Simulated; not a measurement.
# Charge state −2 of V_Ca-P_O in CaO (Fm-3m)

Aim: the structure, spin and electronic states of V_Ca-P_O in CaO (Fm-3m) with charge −2. The model is a cell of 32 host atoms with 1 site emptied and P put on another atom's site.

Calculated with an electronic-structure code; plane-wave PAW DFT, PBEsol; relaxation and single points of a defect supercell at fixed charge in a uniform background.

### Step 1. The starting structure

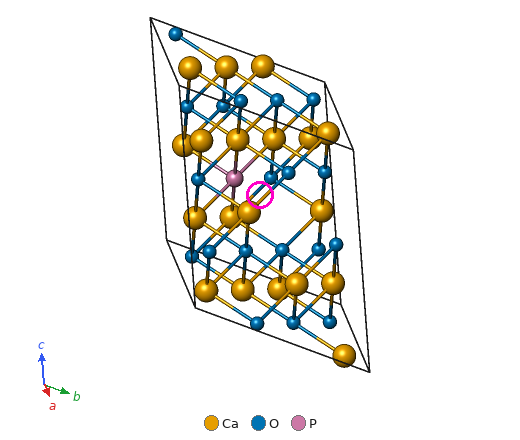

The starting structure, seen slightly off an axis (calcium orange, oxygen blue, phosphorus pink). A ring marks the centre wherever it is empty. Some periodic images of atoms are drawn too.

The cell holds 31 atoms: 15 Ca, 15 O and 1 P. Its edges and angles: a = 8.257 Å, b = 8.257 Å, c = 8.257 Å, α = 109.5°, β = 109.5°, γ = 109.5°. It derives from CaO (space group Fm-3m). Nearest the centre at fractional (0.125, 0.375, 0.250): P17 at 1.19 Å, O26 at 2.66 Å, O18 at 2.66 Å, Ca13 at 2.66 Å, Ca1 at 2.66 Å, Ca3 at 2.66 Å, Ca6 at 2.66 Å, O23 at 2.66 Å. The cell carries charge −2.

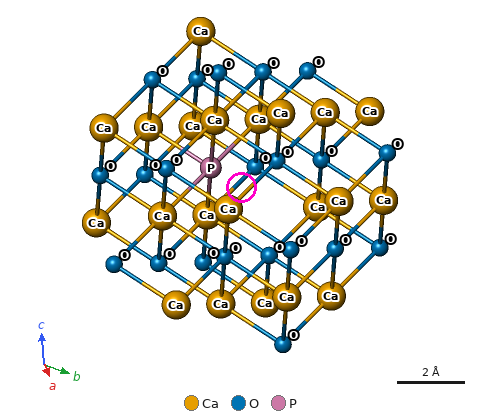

The atoms within 5 Å of the centre. A ring marks the centre wherever it is empty.

Screening for the image-charge correction: ε∞ = 3.86, ε0 = 15.74, computed on the host (DFPT, PBEsol).

The cell's shortest repeat is 8.3 Å.

The run is spin-polarised, with the moment locked to 1 μB.

### Step 2. Relaxation, PBEsol

Each atom starts 0.05 Å or so off its site in a random direction: a symmetric start keeps its symmetry, and would miss off-centre moves and Jahn–Teller distortions. Forces are taken at one point at (¼, ¼, ¼). The cell holds 2 electrons more than the neutral one, with a uniform background that keeps it neutral on the whole. The electron count is odd, so at least one spin is unpaired; this run locks the moment at 1 μB.

Input file qm2_M1.relax/input.yaml:

```yaml
crystal:
  lattice:
    - [-4.76713815, 4.76713815, 4.76713815]
    - [4.76713815, -4.76713815, 4.76713815]
    - [4.76713815, 4.76713815, -4.76713815]
  atoms:
    - { symbol: Ca, position: [0.0, 0.0, 0.0] }
    - { symbol: Ca, position: [0.0, 0.25, 0.75] }
    - { symbol: Ca, position: [0.0, 0.5, 0.5] }
    - { symbol: Ca, position: [0.0, 0.75, 0.25] }
    - { symbol: Ca, position: [0.25, 0.0, 0.75] }
    - { symbol: Ca, position: [0.25, 0.25, 0.5] }
    - { symbol: Ca, position: [0.25, 0.5, 0.25] }
    - { symbol: Ca, position: [0.25, 0.75, 0.0] }
    - { symbol: Ca, position: [0.5, 0.0, 0.5] }
    - { symbol: Ca, position: [0.5, 0.25, 0.25] }
    - { symbol: Ca, position: [0.5, 0.5, 0.0] }
    - { symbol: Ca, position: [0.5, 0.75, 0.75] }
    - { symbol: Ca, position: [0.75, 0.0, 0.25] }
    - { symbol: Ca, position: [0.75, 0.25, 0.0] }
    - { symbol: Ca, position: [0.75, 0.5, 0.75] }
    - { symbol: Ca, position: [0.75, 0.75, 0.5] }
    - { symbol: O, position: [0.0, 0.0, 0.5] }
    - { symbol: O, position: [0.0, 0.25, 0.25] }
    - { symbol: O, position: [0.0, 0.5, 0.0] }
    - { symbol: O, position: [0.0, 0.75, 0.75] }
    - { symbol: O, position: [0.25, 0.0, 0.25] }
    - { symbol: O, position: [0.25, 0.25, 0.0] }
    - { symbol: O, position: [0.25, 0.5, 0.75] }
    - { symbol: O, position: [0.25, 0.75, 0.5] }
    - { symbol: O, position: [0.5, 0.0, 0.0] }
    - { symbol: O, position: [0.5, 0.25, 0.75] }
    - { symbol: O, position: [0.5, 0.5, 0.5] }
    - { symbol: O, position: [0.5, 0.75, 0.25] }
    - { symbol: O, position: [0.75, 0.0, 0.75] }
    - { symbol: O, position: [0.75, 0.25, 0.5] }
    - { symbol: O, position: [0.75, 0.5, 0.25] }
    - { symbol: O, position: [0.75, 0.75, 0.0] }
  supercell: [1, 1, 1]
  defects: [{ vacancy: 6 }, { substitution: { at: 17, symbol: P } }]
total_charge: -2
basis:
  ecutwfc: 420
  xc_grid: 2
hamiltonian:
  xc: pbesol
kpoints:
  mp_grid: { grid: [1, 1, 1], shift: [0.25, 0.25, 0.25] }
magnetization:
  spin_polarized: true
  initial_magnetization: 1
  spin_locking: { lock_magnetization: hard }
scf:
  occupations: { method: fixed }
  max_iter: 60
output:
  forces: true
  charged_corrections:
    epsilon: 3.86
    static_epsilon: 15.74
    defect_position: [0.125, 0.375, 0.25]
relax:
  f_tol: 0.02
  max_steps: 80
  random_displacement: { amplitude: 0.05, seed: 8866 }
checkpoint:
  write: "../qm2_M1.relax.run"
  compress: false
  write_wavefunctions: true
  write_every: 100000
```

Run with:

```bash
$ dft run input.yaml --threads 2 --pin off --max-ram 3768MiB --backend cpu --events-out ev --progress --plain --runs-dir out
```

Numbers of over 12 decimals in the logs are rounded to 6 here.

Output:

```text
[... repeated set-up lines and file paths are left out, and long positions are rounded to six places ...]
Engine: dft, aarch64-unknown-linux-gnu
Pseudopotentials: kind: paw
Pseudopotential: Ca, paw, valence charge 10, recommended cutoff 420 eV (normal), Ca.paw
Pseudopotential: O, paw, valence charge 6, recommended cutoff 420 eV (normal), O.paw
Pseudopotential: P, paw, valence charge 5, recommended cutoff 420 eV (normal), P.paw
Functional definition: PBEsol
  exchange = pbesol_x
  correlation = pbesol_c
Crystal: 31 atoms, lattice volume = 433.344 Å³
Basis set: ecut = 420 eV, 8391 PW (Γ), exchange–correlation on 120×120×120 points (8 copies of the dense FFT grid, shifted against one another)
Bands: 155, of which v1, the nominal top of the filled ones, is band 124 counted from 1 (123 counted from 0)
Symmetry: 1 space group operations
k-points: 1
Non-local potential: Ca, projectors of the file, l = 0: 3, l = 1: 2, l = 2: 2
Non-local potential: O, projectors of the file, l = 0: 2, l = 1: 2, l = 2: 1
Non-local potential: P, projectors of the file, l = 0: 2, l = 1: 2, l = 2: 2
PAW form: soft (Blöchl's): semilocal exchange-correlation on the pseudo side does not see the compensation charge
PAW frozen core: Ca, regenerated for the run's functional, and the local potential with it (the file was generated under x = pbe(κ = 0.804, μ = 0.219515), c = pbe(β = 0.066725))
PAW frozen core: O, regenerated for the run's functional, and the local potential with it (the file was generated under x = pbe(κ = 0.804, μ = 0.219515), c = pbe(β = 0.066725))
PAW frozen core: P, regenerated for the run's functional, and the local potential with it (the file was generated under x = pbe(κ = 0.804, μ = 0.219515), c = pbe(β = 0.066725))
PAW one-centre angular grid: Ca, 110 points (default); XC on 64 Gauss nodes
PAW one-centre angular grid: O, 110 points (default); XC on 64 Gauss nodes
PAW one-centre angular grid: P, 110 points (default); XC on 64 Gauss nodes
Initial density: superposition of atomic densities (chi_scale 0.1, normalization cell, long waves kept (reshape's long-wave potential 0.22 eV rms))
Starting moments: Σ|m| = 1 μB on 31 of 31 sites
Initial wavefunctions: pseudopotential atomic-orbital guess
Functional: x = pbesol(κ = 0.804, μ = 0.123457), c = pbesol(β = 0.046)
SCF iter   1: F=—  HF=-36106.363016 eV  |F-HF|=—  |Δ(HF+E_count)|=         —  Δρ=7.34e-2 (↑6.85e-2 ↓7.34e-2)  dr2=1.06e2  dr2_m=1.83e-1  M=1.000 μB ∫|m|=1.045 μB  β_m=0.30  ethr=3.10e-3  ⟨swp⟩=7.0  Hψ=1130  notcnv=0  defer=56
preconditioner: auto → Resta (q_TF=auto, 2.484 Å⁻¹)  ε∞=3.5  [insulator: Δε(μ)=0.198 eV  Ē_g=16.542 eV  n_scr=134 (ndim 8)  ℏωp=26.3 eV  f_vac=0.001  ε∞_Penn≈3.5]
spin=Collinear: Resta preconditioning applied to the charge; magnetization (m = ρ↑ − ρ↓) channel mixes plain (no charge-response kernel on spin).
SCF iter   2: F=—  HF=-36087.370400 eV  |F-HF|=—  |Δ(HF+E_count)|=    1.90e1  Δρ=1.87e-2 (↑1.73e-2 ↓1.87e-2)  dr2=8.72e0  dr2_m=9.54e-2  M=1.000 μB ∫|m|=1.053 μB  β_m=0.32  ethr=3.10e-3  ⟨swp⟩=4.5  Hψ=768  notcnv=0  defer=56
SCF iter   3: F=—  HF=-36086.207347 eV  |F-HF|=—  |Δ(HF+E_count)|=    1.16e0  Δρ=1.19e-2 (↑1.11e-2 ↓1.19e-2)  dr2=3.06e0  dr2_m=4.02e-2  M=1.000 μB ∫|m|=1.071 μB  β_m=0.51  ethr=3.10e-3  ⟨swp⟩=2.5  Hψ=365  notcnv=0  defer=56
SCF iter   4: F=—  HF=-36086.011680 eV  |F-HF|=—  |Δ(HF+E_count)|=   1.96e-1  Δρ=8.88e-3 (↑7.06e-3 ↓8.88e-3)  dr2=1.10e0  dr2_m=1.26e-2  M=1.000 μB ∫|m|=1.085 μB  β_m=0.48  ethr=1.24e-3  ⟨swp⟩=5.0  Hψ=629  notcnv=0  defer=58
SCF iter   5: F=—  HF=-36085.918500 eV  |F-HF|=—  |Δ(HF+E_count)|=   9.32e-2  Δρ=2.67e-3 (↑2.33e-3 ↓2.67e-3)  dr2=9.63e-2  dr2_m=2.83e-3  M=1.000 μB ∫|m|=1.097 μB  β_m=0.56  ethr=4.44e-4  ⟨swp⟩=3.0  Hψ=452  notcnv=0  defer=58
SCF iter   6: F=—  HF=-36085.936827 eV  |F-HF|=—  |Δ(HF+E_count)|=   1.83e-2  Δρ=1.09e-3 (↑1.09e-3 ↓1.05e-3)  dr2=1.79e-2  dr2_m=2.76e-4  M=1.000 μB ∫|m|=1.096 μB  β_m=0.58  ethr=3.90e-5  ⟨swp⟩=3.5  Hψ=377  notcnv=0  defer=59
SCF iter   7: F=—  HF=-36085.940750 eV  |F-HF|=—  |Δ(HF+E_count)|=   3.92e-3  Δρ=4.13e-4 (↑3.85e-4 ↓4.13e-4)  dr2=2.64e-3  dr2_m=2.68e-5  M=1.000 μB ∫|m|=1.095 μB  β_m=0.62  ethr=7.24e-6  ⟨swp⟩=3.5  Hψ=400  notcnv=0  defer=59
SCF iter   8: F=—  HF=-36085.942453 eV  |F-HF|=—  |Δ(HF+E_count)|=   1.70e-3  Δρ=1.78e-4 (↑1.64e-4 ↓1.78e-4)  dr2=4.88e-4  dr2_m=5.87e-6  M=1.000 μB ∫|m|=1.093 μB  β_m=0.70  ethr=1.07e-6  ⟨swp⟩=2.5  Hψ=432  notcnv=0  defer=59
SCF iter   9: F=—  HF=-36085.942774 eV  |F-HF|=—  |Δ(HF+E_count)|=   3.21e-4  Δρ=1.63e-4 (↑1.22e-4 ↓1.63e-4)  dr2=3.58e-4  dr2_m=4.26e-6  M=1.000 μB ∫|m|=1.092 μB  β_m=0.57  ethr=1.98e-7  ⟨swp⟩=3.0  Hψ=380  notcnv=0  defer=59
SCF iter  10: F=—  HF=-36085.942766 eV  |F-HF|=—  |Δ(HF+E_count)|=   8.29e-6  Δρ=2.93e-5 (↑2.58e-5 ↓2.93e-5)  dr2=2.13e-5  dr2_m=4.26e-7  M=1.000 μB ∫|m|=1.092 μB  β_m=0.79  ethr=1.45e-7  ⟨swp⟩=2.0  Hψ=365  notcnv=0  defer=59
SCF iter  11: F=—  HF=-36085.942792 eV  |F-HF|=—  |Δ(HF+E_count)|=   2.62e-5  Δρ=2.22e-5 (↑1.99e-5 ↓2.22e-5)  dr2=8.50e-6  dr2_m=5.13e-8  M=1.000 μB ∫|m|=1.092 μB  β_m=0.71  ethr=4.05e-9  ⟨swp⟩=4.5  Hψ=860  notcnv=0
SCF iter  12: F=-36085.942792 eV  HF=-36085.942794 eV  |F-HF|=1.70e-6  |Δ(HF+E_count)|=   1.63e-6  Δρ=1.44e-5 (↑1.36e-5 ↓1.44e-5)  dr2=2.98e-6  dr2_m=6.28e-9  M=1.000 μB ∫|m|=1.092 μB  ethr=3.44e-9  ⟨swp⟩=4.0  Hψ=727  notcnv=0
SCF 1 converged in 12 iterations: F = -36085.942792 eV  dr2 = 2.98e-6
  greatest PAW one-centre occupation: 0.996 electrons in one spin orbital (limit 2), on the Ca atom at site 12 (counted from 0), in its partial waves of l = 0
relax step   1: F+E_penalty+E_count = -36085.94279185 eV  Δ(F+E_penalty+E_count) = +0.000e0 eV  max|allowed force component| = 3.817e0 eV/Å  Δτ_max = 0.0000 Å  (12 SCF iters, dr2 threshold 1.00e-5 eV, accepted)
[... the SCF cycles and remarks between the steps are left out from here to the last step ...]
relax step   2: F+E_penalty+E_count = -36088.28254340 eV  Δ(F+E_penalty+E_count) = -2.340e0 eV  max|allowed force component| = 9.744e-1 eV/Å  Δτ_max = 0.1933 Å  (7 SCF iters, dr2 threshold 1.00e-4 eV, accepted)
relax step   3: F+E_penalty+E_count = -36088.62381014 eV  Δ(F+E_penalty+E_count) = -3.413e-1 eV  max|allowed force component| = 5.129e-1 eV/Å  Δτ_max = 0.1689 Å  (7 SCF iters, dr2 threshold 5.93e-5 eV, accepted)
relax step   4: F+E_penalty+E_count = -36088.66338973 eV  Δ(F+E_penalty+E_count) = -3.958e-2 eV  max|allowed force component| = 6.422e-2 eV/Å  Δτ_max = 0.1561 Å  (7 SCF iters, dr2 threshold 1.72e-5 eV, accepted)
[...]
SCF iter   5: F=—  HF=-36088.664535 eV  |F-HF|=—  |Δ(HF+E_count)|=   1.79e-7  Δρ=6.58e-6 (↑5.87e-6 ↓6.58e-6)  dr2=5.83e-7  dr2_m=3.52e-9  M=1.000 μB ∫|m|=1.100 μB  β_m=0.58  ethr=9.05e-10  ⟨swp⟩=2.5  Hψ=387  notcnv=0  defer=53
iter 6 did not close the SCF: its close was put off for a magnetic moment that had not settled (scf_convergence_deferred on its scf_iter line)
SCF iter   6: F=-36088.664535 eV  HF=-36088.664535 eV  |F-HF|=7.44e-9  |Δ(HF+E_count)|=   7.95e-8  Δρ=1.94e-6 (↑1.94e-6 ↓1.82e-6)  dr2=4.16e-8  dr2_m=1.15e-9  M=1.000 μB ∫|m|=1.100 μB  β_m=0.71  ethr=4.05e-11  ⟨swp⟩=2.0  Hψ=953  notcnv=0
SCF iter   7: F=-36088.664535 eV  HF=-36088.664535 eV  |F-HF|=1.25e-9  |Δ(HF+E_count)|=   1.77e-8  Δρ=4.31e-7 (↑4.20e-7 ↓4.31e-7)  dr2=2.08e-9  dr2_m=5.48e-11  M=1.000 μB ∫|m|=1.100 μB  ethr=1.68e-11  ⟨swp⟩=1.5  Hψ=699  notcnv=0
SCF 5 converged in 7 iterations: F = -36088.664535 eV  dr2 = 2.08e-9
relax step   5: F+E_penalty+E_count = -36088.66453474 eV  Δ(F+E_penalty+E_count) = -1.145e-3 eV  max|allowed force component| = 9.107e-3 eV/Å  Δτ_max = 0.0049 Å  (7 SCF iters, accepted)
NSCF: frozen V_eff on 1 k-points
the band table was solved once a step of the walk had ended and its energy, with any forces and stress, was formed, with the checks that follow a solve (1546 applications of the Hamiltonian). They found nothing against the state; [...]
SCF converged after 7 iterations
Stability checked in part: among states of this total moment the steps that led to this state did not find it unstable. No probe was made; neither looks for a lower state of another moment (fixed_total_moment; see scf.lower_state_search)
Magnetization: 1.0000 μB (124.0000 up, 123.0000 down)
Absolute magnetization: 1.1058 μB (∫|ρ↑−ρ↓|, with the PAW one-centre terms)
Spin contamination: 0.0032 ħ² per cell (⟨S²⟩ above its minimum at these occupations)
Per-site moments (μB) at R_I (Å): [(0.000539719, 0.913251), (-0.000535246, 0.960771), (0.000538936, 0.913261), [... 28 left out ...]
Free energy (F): -36088.664535 eV
Harris-Foulkes:  -36088.664535 eV  (|F-HF|=1.25e-9)
Internal energy: -36088.664535 eV  (E = F + TS)
E sigma→0 (E₀):  -36088.664535 eV
Fermi energy:    8.661023 (↑ 8.503702, ↓ 8.661023) eV
--- Per-component energies (eV) ---
  E_band       = -1521.519993
  E_kinetic    = 6944.201145
  E_local      = -14322.773431  (includes V_loc(G=0)·N_el)
  E_nonlocal   = 1735.318327
  E_hartree    = 4862.513568
  E_xc         = -3242.115077
  E_vxc        = -4085.784293  (∫ρ·V_xc dr)
  E_paw        = -15393.463442  (= ΣΔE_a)
  E_vpaw       = -1517.544358  (= ΣTr[D̂ρ^β])
  E_aug_tail   = 0.036329  (compensation charges beyond the density's cutoff)
  E_ewald      = -16674.739285
  E_core_change = 2.357329  (= ΣΔE_core)
  E_smearing   = -0.000000  (= −TS)
  E_closure    = 0.000000  (closes the sum)
  E_deformation_potential = -37.981993  (in the stress; not in F)
  Σ components = -36088.664535   (vs F -36088.664535, Δ=0.00e0)
--- Forces (eV/Å), atoms counted from 1 ---
  atom   1  Ca     0.00895522     0.00028976    -0.00084273
  atom   2  Ca     0.00007875     0.00037189    -0.00097278
  atom   3  Ca    -0.00903360     0.00007107    -0.00033164
  atom   4  Ca    -0.00068189     0.00061030    -0.00111124
  atom   5  Ca    -0.00020933    -0.00007554     0.00102885
  atom   6  Ca    -0.00034767    -0.00910735    -0.00103447
  atom   7  Ca    -0.00020648     0.00051422     0.00002144
  atom   8  Ca    -0.00111113     0.00034267     0.00058524
  atom   9  Ca     0.00037966    -0.00092650    -0.00120338
  atom  10  Ca    -0.00025757     0.00012143     0.00028996
  atom  11  Ca    -0.00060655    -0.00044446    -0.00116480
  atom  12  Ca    -0.00014190     0.00037283    -0.00053437
  atom  13  Ca    -0.00047724     0.00866442    -0.00049106
  atom  14  Ca    -0.00015651     0.00002830     0.00061976
  atom  15  Ca    -0.00055429    -0.00026302    -0.00015448
  atom  16  O      0.00025019     0.00181514    -0.00067812
  atom  17  P      0.00001642     0.00003384    -0.00105265
  atom  18  O      0.00030576    -0.00121376     0.00288912
  atom  19  O     -0.00015560    -0.00004640     0.00206420
  atom  20  O     -0.00320799     0.00337409    -0.00038580
  atom  21  O     -0.00099249     0.00028511     0.00274289
  atom  22  O      0.00380649     0.00343360    -0.00045467
  atom  23  O      0.00145085    -0.00032388     0.00253029
  atom  24  O     -0.00008617    -0.00193509    -0.00098521
  atom  25  O      0.00088248    -0.00038667     0.00209513
  atom  26  O      0.00021836     0.00135937     0.00342974
  atom  27  O      0.00075129    -0.00023083    -0.00365867
  atom  28  O     -0.00279394    -0.00364773    -0.00062389
  atom  29  O      0.00204209     0.00011953    -0.00124812
  atom  30  O      0.00375867    -0.00317322    -0.00050919
  atom  31  O     -0.00187710    -0.00003182    -0.00082831
  max |Σ_I F_I| component: 3.11e-5 eV/Å
--- Charged-cell corrections in eV (Makov–Payne, q = -2.000 e, ε = 15.740) ---
  F (periodic)     = -36088.664535  (uncorrected; the corrections below are reported, never added to it)
  E_corr1          = +0.698392  (monopole, q²α_M/2εL)
  F Makov-Payne    = -36087.966143  (F + E_corr1; no measured alignment; for a localised charge, not one spread in a band: unchecked)
  no potential alignment in this run, which stands beside a crystal: run the host's input off dft write-host-input, and read the two finished runs by dft place-levels (neither reads a slab, a wire or a sheet, whose cell leaves a vacuum)
--- Band table (eV) ---
  k-point 0 ↑: bands = ["-29.9832", "-29.9748", "-29.9748", "-29.9692", [... 147 left out ...] "15.0122", "15.0842", "15.1205", "15.2718"]
  k-point 0 ↓: bands = ["-29.9835", "-29.9754", "-29.9754", "-29.9696", [... 147 left out ...] "15.0333", "15.0881", "15.1238", "15.2811"]
--- Relaxed structure (5 steps of the walk, 5 accepted, 0 SCFs on fresh bases) ---
  F+E_penalty+E_count = -36088.66453474 eV   max|allowed force component| = 9.107e-3 eV/Å
  atoms:
    - { symbol: Ca, position: [-0.002571, -0.019435, -0.019041] }
    - { symbol: Ca, position: [0.001148, 0.252077, 0.763063] }
    - { symbol: Ca, position: [-0.002575, 0.516143, 0.516551] }
    - { symbol: Ca, position: [0.001147, 0.737780, 0.248758] }
    - { symbol: Ca, position: [0.246701, -0.002378, 0.748757] }
    - { symbol: Ca, position: [0.265230, 0.248361, 0.516559] }
    - { symbol: Ca, position: [0.251358, 0.743475, 0.007569] }
    - { symbol: Ca, position: [0.492539, -0.015337, 0.489953] }
    - { symbol: Ca, position: [0.486856, 0.252075, 0.248764] }
    - { symbol: Ca, position: [0.492542, 0.502287, 0.007574] }
    - { symbol: Ca, position: [0.486852, 0.737775, 0.734459] }
    - { symbol: Ca, position: [0.749816, 0.000746, 0.248755] }
    - { symbol: Ca, position: [0.729637, 0.248360, -0.019024] }
    - { symbol: Ca, position: [0.746705, 0.497631, 0.748760] }
    - { symbol: Ca, position: [0.733737, 0.743480, 0.489946] }
    - { symbol: O, position: [-0.002517, -0.002349, 0.499500] }
    - { symbol: P, position: [0.046279, 0.297203, 0.248761] }
    - { symbol: O, position: [-0.019948, 0.499921, -0.020194] }
    - { symbol: O, position: [-0.003901, 0.747023, 0.748760] }
    - { symbol: O, position: [0.250283, -0.011127, 0.248754] }
    - { symbol: O, position: [0.248998, 0.230975, -0.020199] }
    - { symbol: O, position: [0.250283, 0.501203, 0.761083] }
    - { symbol: O, position: [0.249009, 0.768872, 0.517707] }
    - { symbol: O, position: [0.495994, -0.002334, -0.001987] }
    - { symbol: O, position: [0.496103, 0.246999, 0.748741] }
    - { symbol: O, position: [0.517936, 0.499911, 0.517702] }
    - { symbol: O, position: [0.516533, 0.767448, 0.248750] }
    - { symbol: O, position: [0.737961, -0.011129, 0.736422] }
    - { symbol: O, position: [0.746743, 0.248417, 0.499499] }
    - { symbol: O, position: [0.737949, 0.501203, 0.248748] }
    - { symbol: O, position: [0.746737, 0.746913, -0.001993] }
```

It took 1.9 min on 2 threads of Arm Neoverse N1, shared host; peak memory 1 GiB; 3.8 min of CPU time.

(Part 1 of 2 ends here.)

[Logs are printed without paths, hosts, clocks, repeated set-up lines and the standing remarks that a program may print on its own settings, such as how far it seeks lower states.]

[Hosts, paths, dates, database ids (printed as entryN), source tags and the programs' standing remarks are cut or masked in the printed files.]

[A defect's name tells the site on which it was built; relaxed atoms can leave that site.]

[For some hosts the program warned that the k-mesh of the response run may be too coarse for force constants and the static dielectric constant; such warnings are not shown here.]
